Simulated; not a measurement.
# CaBW: from a guess to a relaxed structure, part 3 of 3

Aim: relax a trial structure of CaBW and see where it ends.

DFT PBE, scalar-relativistic, plane waves, PAW. The steps go on from the part before.

## (4) Second relaxation, mesh chosen anew

input.yaml reads:

```yaml
crystal:
  lattice:
    - [3.6873240705, 0.0, 0.0]
    - [-1.8436620352, 3.193316317, 0.0]
    - [0.0, 0.0, 4.8532793747]
  atoms:
    - { symbol: Ca, position: [0.6666666667, 0.3333333333, 0.0] }
    - { symbol: B, position: [0.0, 0.0, 0.5] }
    - { symbol: W, position: [0.3333333333, 0.6666666667, 0.5] }
basis:
  ecutwfc: 420
kpoints:
  mp_grid: { grid: [12, 12, 10] }
hamiltonian:
  xc: pbe
scf:
  occupations: { method: gaussian, width: 0.1 }
output:
  forces: true
  stress: true
  eigenvalues: true
  write_density: true
  write_potential: true
  elf: true
  volumetric_format: npy
relax:
  adjacent_minimum: "off"
  f_tol: 0.01
  max_steps: 80
  cell: { stress_tol: 0.05 }
```

The run is started by

```
dft run input.yaml --threads 1 --pin off --max-ram 2560MiB --backend cpu --events-out ev --progress --plain --runs-dir out
```

The program printed (excerpt; [...] marks lines left out):

```text
Warning: RAYON_NUM_THREADS=1 ignored (pool sized by the plan → 1); use --threads N
[...]
Pseudopotentials: kind: paw
Pseudopotential: Ca, paw, valence charge 10, recommended cutoff 420 eV (normal), Ca.paw
Pseudopotential: B, paw, valence charge 3, recommended cutoff 420 eV (normal), B.paw
Pseudopotential: W, paw, valence charge 14, recommended cutoff 420 eV (normal), W.paw
Functional definition: PBE
[...]
Crystal: 3 atoms, lattice volume = 57.146 Å³
[...]
  F+E_penalty+E_count = -12355.80994489 eV   max|allowed force component| = 1.835e-16 eV/Å   (the final SCF, on the basis selected at the relaxed cell)
  cell:  # Å, volume = 57.1464 Å³
    - [3.6873240704775743, -2.8867389497613976e-11, 0.0]
    - [-1.843662035213787, 3.193316317033855, 0.0]
    - [0.0, 0.0, 4.8532793747]
  atoms:
    - { symbol: Ca, position: [0.6666666666666666, 0.3333333333333334, 0.0] }
    - { symbol: B, position: [0.0, 0.0, 0.5] }
    - { symbol: W, position: [0.3333333333333333, 0.6666666666666667, 0.5] }
```

Run time: 12 s. Hardware: 1 thread of Intel Xeon 6975P-C (Granite Rapids), shared host; peak memory 0.54 GiB.

The steps of the relaxation:

| step | energy from step 1 (eV/cell) | largest force component (eV/Å) | pressure (GPa) | volume (Å³) |
| --- | --- | --- | --- | --- |
| 1 | 0.0000 | 0.0000 | 0.01 | 57.15 |
| 2 | 0.0000 | 0.0000 | 0.01 | 57.15 |

Step 1 is the start. Step 2 repeats the geometry before it on a plane-wave basis chosen anew for that cell, so its energy need not be comparable with the rows above.

|  | before | after | change |
| --- | --- | --- | --- |
| a (Å) | 3.687 | 3.687 | 0.0 % |
| b (Å) | 3.687 | 3.687 | 0.0 % |
| c (Å) | 4.853 | 4.853 | 0.0 % |
| volume (Å³/atom) | 19.05 | 19.05 | 0.0 % |
| shortest distance (Å) | 2.129 | 2.129 | 0.0 % |
| space group (0.01 Å) | P-6m2 | P-6m2 | same |

Forces and stress were held to the start's 12 operations: a distortion of lower symmetry was not tested.

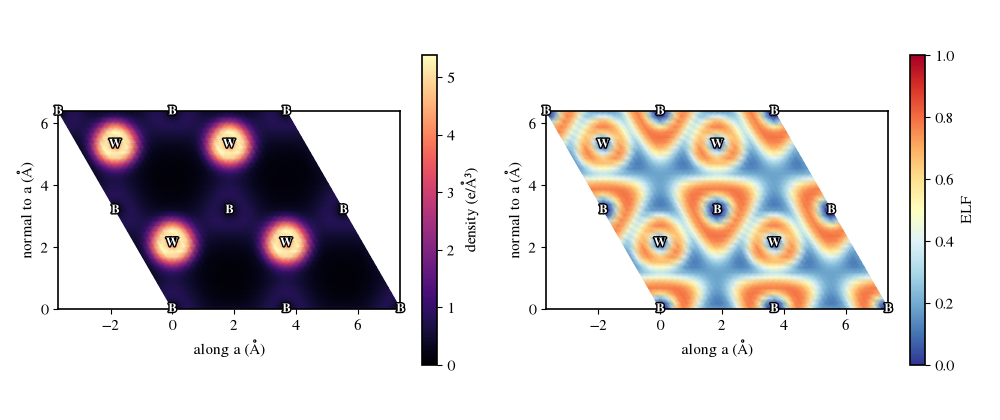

Density (left) and ELF (right) in a lattice plane of the grid's cell (edges 3.69 and 3.69 Å, at 0.500 of the third edge), which holds B and W. Only atoms in the plane are labelled. Both are smooth fields of the valence electrons: close to the nuclei they are not physical.

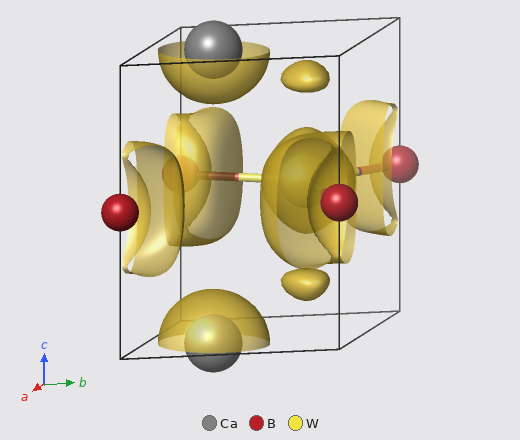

Surface of ELF = 0.58, drawn in one cell.

The highest ELF values outside the cores: 0.79 beside B, off the lines to its neighbours, 0.9 Å from B; 0.64 beside W, off the lines to its neighbours, 1.7 Å from W.

## (5) Changing settings: xc_grid 1, ecutrho_ratio 4, occupations.method tetrahedron_uncorrected, width left out

Edit input.yaml of step 4 so:

```diff
@@ -11,2 +11,4 @@
   ecutwfc: 420
+  xc_grid: 1
+  ecutrho_ratio: 4
 kpoints:
@@ -16,11 +18,7 @@
 scf:
-  occupations: { method: gaussian, width: 0.1 }
+  occupations: { method: tetrahedron_uncorrected }
 output:
   forces: true
+  eigenvalues: true
   stress: true
-  eigenvalues: true
-  write_density: true
-  write_potential: true
-  elf: true
-  volumetric_format: npy
 relax:
```

The run is started by

```
dft run input.yaml --threads 1 --pin off --max-ram 2560MiB --backend cpu --events-out ev --progress --plain --runs-dir out
```

The program printed (excerpt; [...] marks lines left out):

```text
Warning: relax: with tetrahedron occupations the Hellmann–Feynman forces and the energy need not agree along the walk (scf.occupations.method in the input reference, under Limitations); prefer a smearing scheme for the relaxation and re-run the relaxed geometry with tetrahedron [...]
Warning: RAYON_NUM_THREADS=1 ignored (pool sized by the plan → 1); use --threads N
[...]
Pseudopotentials: kind: paw
Pseudopotential: Ca, paw, valence charge 10, recommended cutoff 420 eV (normal), Ca.paw
Pseudopotential: B, paw, valence charge 3, recommended cutoff 420 eV (normal), B.paw
[...]
--- Relaxed structure (1 steps of the walk, 1 accepted, 1 SCFs on fresh bases) ---
  F+E_penalty+E_count = -12355.79489321 eV   max|allowed force component| = 1.318e-16 eV/Å   (the final SCF, on the basis selected at the relaxed cell)
  cell:  # Å, volume = 57.1464 Å³
    - [3.6873240704775743, -2.8867389497613976e-11, 0.0]
    - [-1.843662035213787, 3.193316317033855, 0.0]
    - [0.0, 0.0, 4.8532793747]
  atoms:
    - { symbol: Ca, position: [0.6666666666666666, 0.3333333333333334, 0.0] }
    - { symbol: B, position: [0.0, 0.0, 0.5] }
    - { symbol: W, position: [0.3333333333333333, 0.6666666666666667, 0.5] }
```

Wall time 9.2 s (1 thread of Intel Xeon 6975P-C (Granite Rapids), shared host); peak memory 0.53 GiB.

| run | ending | energy change | pressure (GPa) | gap (eV) | force (eV/Å) | cycles | time |
| --- | --- | --- | --- | --- | --- | --- | --- |
| step 4 | converged | 0 | 0.0 | 0.00 | 0.00 | - | 12 s |
| variant | converged | +3.0 meV/atom (σ→0) | 0.0 | 0.00 | 0.00 | 13 | 9.2 s |

Changing the numerical grids and smearing moves the energy by +3.0 meV/atom (σ→0 values).

## (6) Results

This closing draws on all 3 parts. Changes of volume or cell count from the first structure of part 1.

| quantity | value |
| --- | --- |
| symmetry at the end (tolerance 0.05 Å) | space group P-6m2 (No. 187) |
| conventional cell | a = 3.687 Å, b = 3.687 Å, c = 4.853 Å, α = 90.00°, β = 90.00°, γ = 120.00° |
| volume | 19.05 Å³/atom |
| energy over the elements | +0.60 eV/atom |
| gap on the mesh | none (metal) |

The space group P-6m2 (No. 187) is kept, and the volume per atom grows by 14.1 % from the first guess. The formation energy is positive, so the separate elements lie lower. No finished test with a distortion of lower symmetry is shown, so the end may be a saddle point. The runs treat W without spin-orbit coupling.
